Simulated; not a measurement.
## Al2GaAs: geometry relaxation (part 1 of 3)

System: Al2GaAs (interface cell, 12 atoms in the cell).
Method: DFT LDA, scalar-relativistic, plane waves, PAW, no spin polarisation.

The structure derives from a Materials Project entry. It belongs to a series of runs on one base structure; here: film shifted by (0.5, 0.5) in the plane. Figures and captions count atoms from 1; the log counts them from 0 in places.

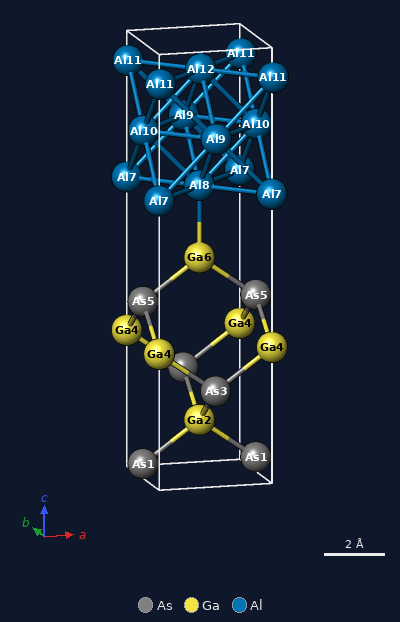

**Figure 1.** The starting structure (ball-and-stick view of the cell of the calculation, seen slightly off an axis; atoms are numbered from 1 in the order of the input).

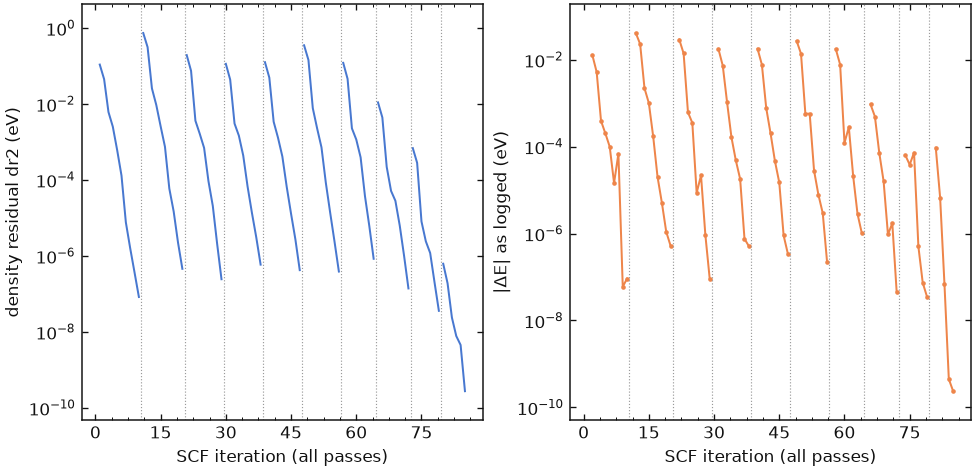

**Figure 2.** Convergence of the self-consistent field: density residual dr2 and size of the energy change against the SCF iteration. The dotted lines part the SCF passes of the relaxation: geometry steps, rejected trials and re-solves on a re-selected basis. The 10 passes take 6 to 10 iterations each, 85 in all.

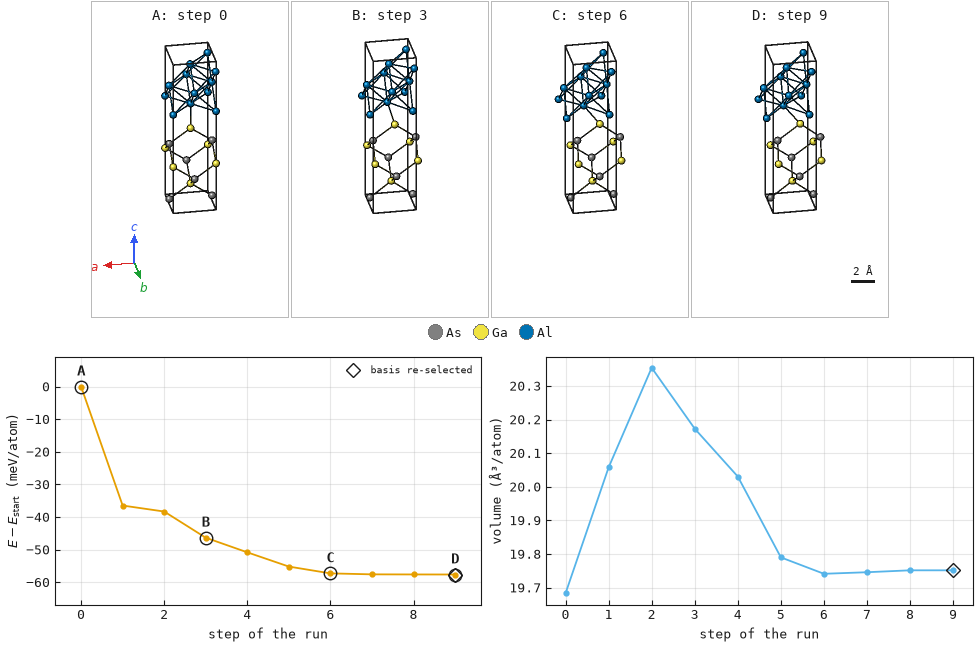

**Figure 3.** Frames of the relaxation (ball-and-stick view of the cell of the calculation, seen at an oblique angle) above the curves, on which the letters mark them (the first geometry is step 0 here and step 1 in the log).

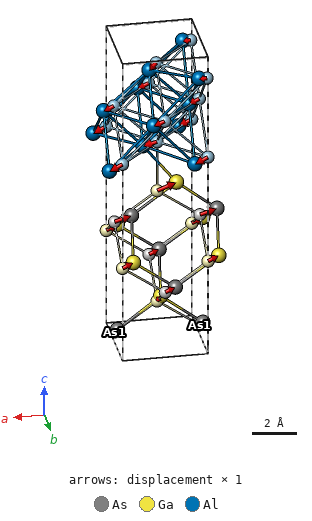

**Figure 4.** Start (faint) and end (solid) with the displacements (without the part carried along by the change of the cell) as red arrows, at true length (ball-and-stick view of the cell of the calculation, seen at an oblique angle). The largest move relative to the cell is that of Ga6, 0.96 Å. Largest moves by element: Ga 0.96 Å, As 0.82 Å, Al 0.69 Å. Cell: a = b stay at 3.962 Å, c 15.045 → 15.098 Å (+0.3 %). Volume +0.3 %. Among the contacts that change: As1–Al12 2.540 → 3.218 Å, Al9–Al11 2.806 → 3.052 Å, Al10–Al12 2.839 → 2.634 Å, Al8–Al10 2.839 → 2.669 Å. Among the angles that change: As5–Ga6–Al8 125.3° → 166.8°, As5–Ga6–Al8 125.3° → 88.0°, Al12–As1–Al12 104.6° → 86.7°. The energy falls by 57.6 meV per atom in 8 geometry steps. Largest force component: 1.4 eV/Å at the start, 0.0043 eV/Å at the end. Pressure: 1.73 GPa at the start and −0.84 GPa at the end. A last SCF at the same geometry on a re-selected plane-wave basis shifts the energy by next to nothing (0.0 meV per atom). (Atoms are counted from 1 in the order of the input.)

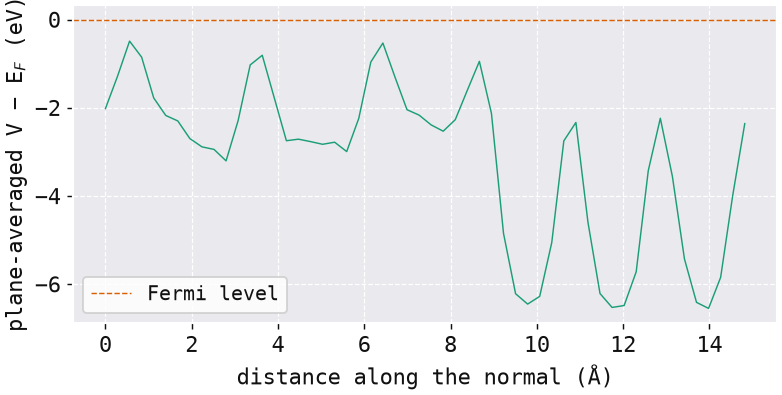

**Figure 5.** Plane average of the electrostatic potential energy of an electron across the cell, from the Fermi level.

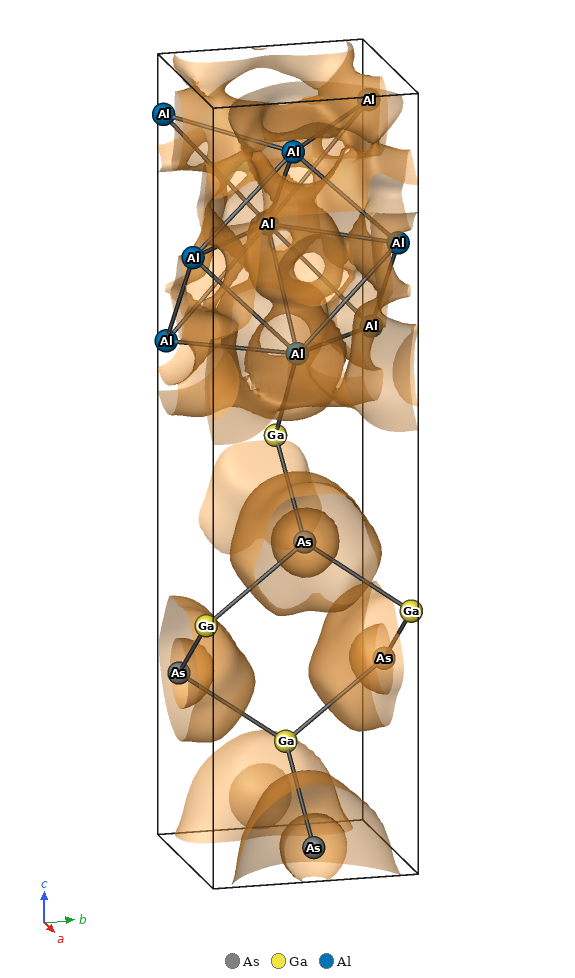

**Figure 6.** Isosurface of the ELF at 0.55 (orange), seen slightly off an axis. Only the valence region is drawn (cores and ρ < 0.01 e/Å³ removed). Sticks mark near contacts. The outline is the calculation cell. Profiles from the grid: Ga–As (2.41 Å): the ELF peaks at about 0.75 between the atoms (a shared electron pair). Core electrons are frozen (PAW), so the fields are smoothed inside the atomic spheres.

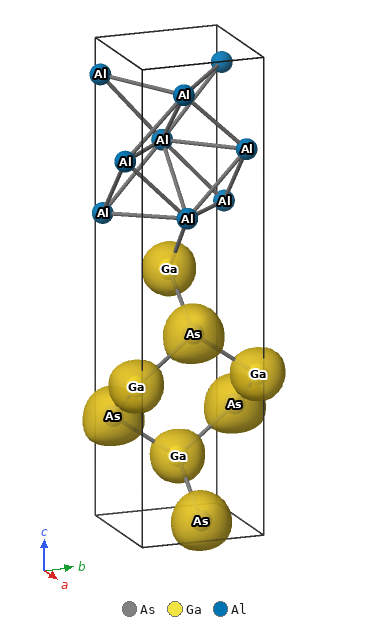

**Figure 7.** Isosurface of the valence charge density (pseudo) at 0.6 e/Å³ (yellow), seen slightly off an axis. Sticks mark near contacts. The outline is the calculation cell. At this value the density breaks into separate islands; it holds about 65 % of the electrons treated as valence (semicore included). It is pinched off along the Ga–As (2.41 Å), Al–As (2.51 Å), Al–Ga (2.53 Å) and Al–Al (2.63 Å) contacts. On the grid the lowest density along these lines, outside the cores, is 0.5 e/Å³ (Ga–As, 2.41 Å), 0.29 e/Å³ (Al–As, 2.51 Å), 0.28 e/Å³ (Al–Ga, 2.53 Å) and 0.25 e/Å³ (Al–Al, 2.63 Å).

The input and output of the run follow.

**Input**
```yaml
crystal:
  lattice:
    - [3.9621891203, 0.0, 0.0]
    - [0.0, 3.9621891203, 0.0]
    - [0.0, 0.0, 15.0454695502]
  atoms:
    - { symbol: As, position: [0.0, 0.5, 0.0332325953] }
    - { symbol: Ga, position: [-0.5, -0.5, 0.1263400515] }
    - { symbol: As, position: [-0.5, 0.0, 0.2194475077] }
    - { symbol: Ga, position: [-1.0, -1.0, 0.312554964] }
    - { symbol: As, position: [-1.0, -0.5, 0.4056624202] }
    - { symbol: Ga, position: [-1.5, -1.5, 0.4987698764] }
    - { symbol: Al, position: [-1.0, -1.0, 0.6642682008] }
    - { symbol: Al, position: [-0.5, -0.5, 0.6642682008] }
    - { symbol: Al, position: [-1.4940913714, -1.0, 0.7979045273] }
    - { symbol: Al, position: [-0.9940913714, -0.5, 0.7979045273] }
    - { symbol: Al, position: [-1.9881827429, -1.0, 0.9315408538] }
    - { symbol: Al, position: [-1.4881827429, -0.5, 0.9315408538] }
basis:
  ecutwfc: 420
kpoints:
  mp_grid: { grid: [9, 9, 2] }
hamiltonian:
  xc: lda
scf:
  occupations: { method: gaussian, width: 0.1 }
output:
  forces: true
  stress: true
  eigenvalues: true
  populations: true
  write_density: true
  write_potential: true
  elf: true
  volumetric_format: npy
relax:
  adjacent_minimum: "off"
  f_tol: 0.02
  max_steps: 70
  cell: { fix: [a, b, gamma, alpha, beta], stress_tol: 0.15 }
```

Run as:
```bash
dft run input.yaml --threads 4 --pin off --max-ram 8192MiB --backend cpu --events-out ev --progress --plain --runs-dir out
```

**What the program printed**
```
Engine: dft, aarch64-unknown-linux-gnu
Pseudopotentials: kind: paw
Pseudopotential: As, paw, valence charge 15, recommended cutoff 420 eV (normal), As.paw
Pseudopotential: Ga, paw, valence charge 13, recommended cutoff 420 eV (normal), Ga.paw
Pseudopotential: Al, paw, valence charge 3, recommended cutoff 420 eV (normal), Al.paw
Functional definition: SPW92
  exchange = slater_x
  correlation = pw_c
Crystal: 12 atoms, lattice volume = 236.198 Å³
Basis set: ecut = 420 eV, 4643 PW (Γ)
Bands: 63, of which v1, the nominal top of the filled ones, is band 51 counted from 1 (50 counted from 0)
Symmetry: 2 space group operations
Space group: Pm (ITA 6), of the structure as read, at distance tolerance 6.2e-5 Å
k-points: 50 of 162 (time reversal used)
Non-local potential: As, projectors of the file, l = 0: 2, l = 1: 2, l = 2: 3, l = 3: 1
Non-local potential: Ga, projectors of the file, l = 0: 2, l = 1: 2, l = 2: 3, l = 3: 1
Non-local potential: Al, projectors of the file, l = 0: 2, l = 1: 2, l = 2: 1
PAW form: soft (Blöchl's): semilocal exchange-correlation on the pseudo side does not see the compensation charge
PAW frozen core: As, regenerated for the run's functional, and the local potential with it (the file was generated under x = pbe(κ = 0.804, μ = 0.2195149727645171), c = pbe(β = 0.06672455060314922))
PAW frozen core: Ga, regenerated for the run's functional, and the local potential with it (the file was generated under x = pbe(κ = 0.804, μ = 0.2195149727645171), c = pbe(β = 0.06672455060314922))
PAW frozen core: Al, regenerated for the run's functional, and the local potential with it (the file was generated under x = pbe(κ = 0.804, μ = 0.2195149727645171), c = pbe(β = 0.06672455060314922))
PAW one-centre angular grid: As, 590 points (default); XC on 64 Gauss nodes
PAW one-centre angular grid: Ga, 590 points (default); XC on 64 Gauss nodes
PAW one-centre angular grid: Al, 110 points (default); XC on 64 Gauss nodes
Initial density: superposition of atomic densities (neutral atoms: chi_scale 0, normalization atom), corrected by the library's trained network
Initial wavefunctions: pseudopotential atomic-orbital guess
Functional: x = slater, c = lda
SCF iter   1: F=—  HF=-28518.713612 eV  |F-HF|=—  |Δ(HF+E_count)|=         —  Δρ=4.97e-3  dr2=1.09e-1  ethr=1.77e-3  ⟨swp⟩=6.9  Hψ=13003  notcnv=0  defer=16
preconditioner: auto → Kerker (q_TF=auto, 2.372 Å⁻¹)  [metal: Δε(μ)=0.015 eV  Ē_g=11.889 eV  σ=0.100 eV  W_gap=0.08  n_scr=58 (ndim 8)  ℏωp=20.5 eV  f_vac=0.004  D(μ)=3.80/eV (n_scr^D=20)]
SCF iter   2: F=—  HF=-28518.700718 eV  |F-HF|=—  |Δ(HF+E_count)|=   1.29e-2  Δρ=2.85e-3  dr2=4.50e-2  ethr=1.07e-4  ⟨swp⟩=1.0  Hψ=3650  notcnv=0  defer=16
SCF iter   3: F=—  HF=-28518.695509 eV  |F-HF|=—  |Δ(HF+E_count)|=   5.21e-3  Δρ=4.94e-4  dr2=6.14e-3  ethr=4.41e-5  ⟨swp⟩=1.6  Hψ=2983  notcnv=0  defer=16
SCF iter   4: F=—  HF=-28518.695117 eV  |F-HF|=—  |Δ(HF+E_count)|=   3.92e-4  Δρ=4.19e-4  dr2=2.53e-3  ethr=6.02e-6  ⟨swp⟩=2.0  Hψ=3243  notcnv=0  defer=16
SCF iter   5: F=—  HF=-28518.694915 eV  |F-HF|=—  |Δ(HF+E_count)|=   2.02e-4  Δρ=2.01e-4  dr2=6.13e-4  ethr=2.48e-6  ⟨swp⟩=2.0  Hψ=3932  notcnv=0  defer=16
SCF iter   6: F=—  HF=-28518.694816 eV  |F-HF|=—  |Δ(HF+E_count)|=   9.98e-5  Δρ=9.51e-5  dr2=1.30e-4  ethr=6.01e-7  ⟨swp⟩=2.0  Hψ=4435  notcnv=0  defer=16
SCF iter   7: F=—  HF=-28518.694801 eV  |F-HF|=—  |Δ(HF+E_count)|=   1.46e-5  Δρ=2.69e-5  dr2=7.67e-6  ethr=1.27e-7  ⟨swp⟩=2.0  Hψ=5027  notcnv=0  defer=16
SCF iter   8: F=—  HF=-28518.694870 eV  |F-HF|=—  |Δ(HF+E_count)|=   6.90e-5  Δρ=1.70e-5  dr2=1.59e-6  ethr=7.52e-9  ⟨swp⟩=2.0  Hψ=5524  notcnv=0  defer=17
SCF iter   9: F=—  HF=-28518.694870 eV  |F-HF|=—  |Δ(HF+E_count)|=   5.97e-8  Δρ=7.98e-6  dr2=3.66e-7  ethr=1.56e-9  ⟨swp⟩=2.0  Hψ=4513  notcnv=0  defer=17
SCF iter  10: F=-28518.694870 eV  HF=-28518.694870 eV  |F-HF|=7.48e-8  |Δ(HF+E_count)|=   9.25e-8  Δρ=3.08e-6  dr2=8.28e-8  ethr=9.80e-11  ⟨swp⟩=14.6  Hψ=22703  notcnv=0
SCF 1 converged in 10 iterations: F = -28518.694870 eV  dr2 = 8.28e-8
  greatest PAW one-centre occupation: 0.999 electrons in one spin orbital (limit 2), on the As atom at site 0 (counted from 0), in its partial waves of l = 2
relax step   1: F+E_penalty+E_count = -28518.69486975 eV  Δ(F+E_penalty+E_count) = +0.000e0 eV  max|allowed force component| = 1.424e0 eV/Å  Δτ_max = 0.0000 Å  P = +1.731 GPa  Ω = 236.198 Å³  fix = [a, b, alpha, beta, gamma]  reactions: a +2.521, b -0.991 GPa; beta -0.023 GPa/rad  (10 SCF iters, dr2 threshold 1.00e-7 eV, accepted)
Crystal: 12 atoms, lattice volume = 240.690 Å³
Basis set: ecut = 420 eV, 4739 PW (Γ)
Initial density: handed on by an earlier stage of this run
Initial wavefunctions: those handed on with the density
iter 1 solved again at ethr=7.27e-4 eV; its pass at ethr=3.10e-3 eV (dr2=7.41e-1 eV) is discarded
SCF iter   1: F=—  HF=-28519.200379 eV  |F-HF|=—  |Δ(HF+E_count)|=         —  Δρ=9.72e-3  dr2=7.39e-1  ethr=7.27e-4  ⟨swp⟩=1.4  Hψ=16532  notcnv=0
preconditioner: auto → Kerker (q_TF=auto, 2.365 Å⁻¹)  [metal: Δε(μ)=0.011 eV  Ē_g=11.817 eV  σ=0.100 eV  W_gap=0.06  n_scr=58 (ndim 8)  ℏωp=20.3 eV  f_vac=0.003  D(μ)=3.48/eV (n_scr^D=10)]
SCF iter   2: F=—  HF=-28519.159031 eV  |F-HF|=—  |Δ(HF+E_count)|=   4.13e-2  Δρ=5.32e-3  dr2=3.14e-1  ethr=7.25e-4  ⟨swp⟩=1.0  Hψ=3150  notcnv=0
SCF iter   3: F=—  HF=-28519.136017 eV  |F-HF|=—  |Δ(HF+E_count)|=   2.30e-2  Δρ=1.07e-3  dr2=2.57e-2  ethr=3.08e-4  ⟨swp⟩=2.1  Hψ=3452  notcnv=0
SCF iter   4: F=—  HF=-28519.133811 eV  |F-HF|=—  |Δ(HF+E_count)|=   2.21e-3  Δρ=7.60e-4  dr2=9.41e-3  ethr=2.52e-5  ⟨swp⟩=2.0  Hψ=4546  notcnv=0
SCF iter   5: F=—  HF=-28519.132805 eV  |F-HF|=—  |Δ(HF+E_count)|=   1.01e-3  Δρ=2.92e-4  dr2=2.59e-3  ethr=9.22e-6  ⟨swp⟩=2.0  Hψ=3640  notcnv=0
SCF iter   6: F=—  HF=-28519.132634 eV  |F-HF|=—  |Δ(HF+E_count)|=   1.72e-4  Δρ=1.79e-4  dr2=7.44e-4  ethr=2.54e-6  ⟨swp⟩=2.0  Hψ=3785  notcnv=0
SCF iter   7: F=—  HF=-28519.132614 eV  |F-HF|=—  |Δ(HF+E_count)|=   2.02e-5  Δρ=8.18e-5  dr2=5.92e-5  ethr=7.30e-7  ⟨swp⟩=2.1  Hψ=3752  notcnv=0
SCF iter   8: F=—  HF=-28519.132609 eV  |F-HF|=—  |Δ(HF+E_count)|=   5.11e-6  Δρ=4.24e-5  dr2=1.48e-5  ethr=5.80e-8  ⟨swp⟩=2.4  Hψ=4531  notcnv=0
SCF iter   9: F=—  HF=-28519.132607 eV  |F-HF|=—  |Δ(HF+E_count)|=   1.10e-6  Δρ=2.13e-5  dr2=2.24e-6  ethr=1.46e-8  ⟨swp⟩=2.1  Hψ=4651  notcnv=0
SCF iter  10: F=-28519.132607 eV  HF=-28519.132607 eV  |F-HF|=2.80e-7  |Δ(HF+E_count)|=   5.23e-7  Δρ=7.34e-6  dr2=4.57e-7  ethr=1.18e-9  ⟨swp⟩=12.4  Hψ=27877  notcnv=0
SCF 2 converged in 10 iterations: F = -28519.132607 eV  dr2 = 4.57e-7
relax step   2: F+E_penalty+E_count = -28519.13260665 eV  Δ(F+E_penalty+E_count) = -4.377e-1 eV  max|allowed force component| = 6.486e-1 eV/Å  Δτ_max = 0.1560 Å  P = -0.443 GPa  Ω = 240.690 Å³  energy of the carried Pulay correction = -1.241e-3 eV  fix = [a, b, alpha, beta, gamma]  reactions: a -1.104, b -1.512 GPa; beta +0.030 GPa/rad  (10 SCF iters, dr2 threshold 1.20e-6 eV, accepted)
Crystal: 12 atoms, lattice volume = 244.246 Å³
Basis set: ecut = 420 eV, 4803 PW (Γ)
iter 1 solved again at ethr=1.91e-4 eV; its pass at ethr=3.10e-3 eV (dr2=1.95e-1 eV) is discarded
SCF iter   1: F=—  HF=-28519.198915 eV  |F-HF|=—  |Δ(HF+E_count)|=         —  Δρ=1.12e-2  dr2=1.94e-1  ethr=1.91e-4  ⟨swp⟩=1.3  Hψ=16552  notcnv=0
preconditioner: auto → Kerker (q_TF=auto, 2.359 Å⁻¹)  [metal: Δε(μ)=0.003 eV  Ē_g=11.702 eV  σ=0.100 eV  W_gap=0.02  n_scr=58 (ndim 8)  ℏωp=20.2 eV  f_vac=0.003  D(μ)=3.77/eV (n_scr^D=20)]
SCF iter   2: F=—  HF=-28519.169722 eV  |F-HF|=—  |Δ(HF+E_count)|=   2.92e-2  Δρ=6.21e-3  dr2=7.45e-2  ethr=1.91e-4  ⟨swp⟩=1.0  Hψ=3151  notcnv=0
SCF iter   3: F=—  HF=-28519.155699 eV  |F-HF|=—  |Δ(HF+E_count)|=   1.40e-2  Δρ=7.78e-4  dr2=3.63e-3  ethr=7.31e-5  ⟨swp⟩=3.0  Hψ=5961  notcnv=0
SCF iter   4: F=—  HF=-28519.155082 eV  |F-HF|=—  |Δ(HF+E_count)|=   6.17e-4  Δρ=5.22e-4  dr2=1.64e-3  ethr=3.56e-6  ⟨swp⟩=2.0  Hψ=4624  notcnv=0
SCF iter   5: F=—  HF=-28519.154728 eV  |F-HF|=—  |Δ(HF+E_count)|=   3.54e-4  Δρ=2.22e-4  dr2=6.97e-4  ethr=1.61e-6  ⟨swp⟩=2.0  Hψ=3492  notcnv=0
SCF iter   6: F=—  HF=-28519.154720 eV  |F-HF|=—  |Δ(HF+E_count)|=   8.64e-6  Δρ=8.38e-5  dr2=9.32e-5  ethr=6.84e-7  ⟨swp⟩=2.3  Hψ=4485  notcnv=0
SCF iter   7: F=—  HF=-28519.154698 eV  |F-HF|=—  |Δ(HF+E_count)|=   2.19e-5  Δρ=2.83e-5  dr2=2.07e-5  ethr=9.14e-8  ⟨swp⟩=2.0  Hψ=4907  notcnv=0
SCF iter   8: F=—  HF=-28519.154697 eV  |F-HF|=—  |Δ(HF+E_count)|=   9.31e-7  Δρ=1.44e-5  dr2=2.07e-6  ethr=2.02e-8  ⟨swp⟩=1.2  Hψ=3161  notcnv=0
SCF iter   9: F=-28519.154696 eV  HF=-28519.154697 eV  |F-HF|=2.11e-7  |Δ(HF+E_count)|=   9.15e-8  Δρ=5.07e-6  dr2=2.43e-7  ethr=1.18e-9  ⟨swp⟩=11.7  Hψ=24588  notcnv=0
SCF 3 converged in 9 iterations: F = -28519.154696 eV  dr2 = 2.43e-7
```

Timing: the LDA cell relaxation behind this (12 atoms in its input) took 7.9 min (wall time) on 4 threads of Arm Neoverse N1, with a peak memory of 1.1 GiB. The host was shared with other jobs. The program was a development build.
